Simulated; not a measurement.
# Exchange couplings of CrIr₃

CrIr₃ in the cubic space group Pm3̄m; a = 3.814 Å. The couplings belong to the ferromagnetic state, computed with PBEsol (a plane-wave cutoff of 420 eV and 10 × 10 × 10 k-points); the moments are 1.64 μB on Cr, counted near the atoms alone. They come from small turns of the moments, whose directions were held while everything else could respond. J is defined by E = −Σ J(ij) e(i)·e(j), with unit vectors along the moments and each pair counted twice, so positive values favour parallel moments.

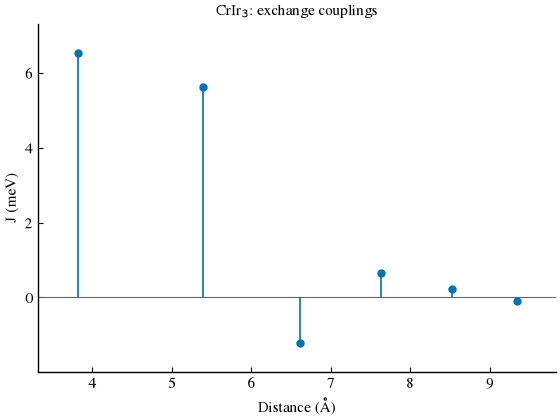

The couplings that matter, and how the neighbours point in this state:

```
distance (Å)  parallel neighbours  antiparallel neighbours  J (meV)
        3.81                    6                        0     6.53
        5.39                   12                        0     5.63
        6.61                    8                        0    −1.21
        7.63                    6                        0     0.66
        8.53                   24                        0     0.23
```

**Which pairs couple most strongly, and how do they want to align?** Pairs Cr–Cr at 3.81 Å (6 neighbours) have the strongest coupling: 6.53 meV, which favours parallel moments.

**Add up the couplings of one atom, with a plus sign for parallel and a minus sign for antiparallel neighbours. Which ordering temperature does mean-field theory give?** The sum is 106.5 meV. Mean-field theory for classical spins gives T = 2 × 106.5 meV / (3 k_B) = 824 K. Couplings too weak for the table change this by about three percent, and fluctuations bring the real transition of such a model lower.

As a check, another collinear order lies 74.6 meV a magnetic atom higher in a self-consistent run, and 68.1 meV by the couplings. Whether the real crystal orders in this way isn't compared here. The cell is a computed one from the Materials Project, not a measured one.

Wall times of the underlying runs (PBEsol, spin-polarised, CrIr3, cutoff 420 eV), all on 4 threads of Intel Xeon Platinum 8488C (Sapphire Rapids), shared host:

| run | atoms | k-mesh | wall time |
| --- | --- | --- | --- |
| SCF | 8 | 5×10×10 | 4.8 s |
| SCF, exchange couplings and bands, from a saved state | 4 | 10×10×10 | 98 s |

Each time is that of one step. Some steps read the files of earlier runs, which need not all be listed here.
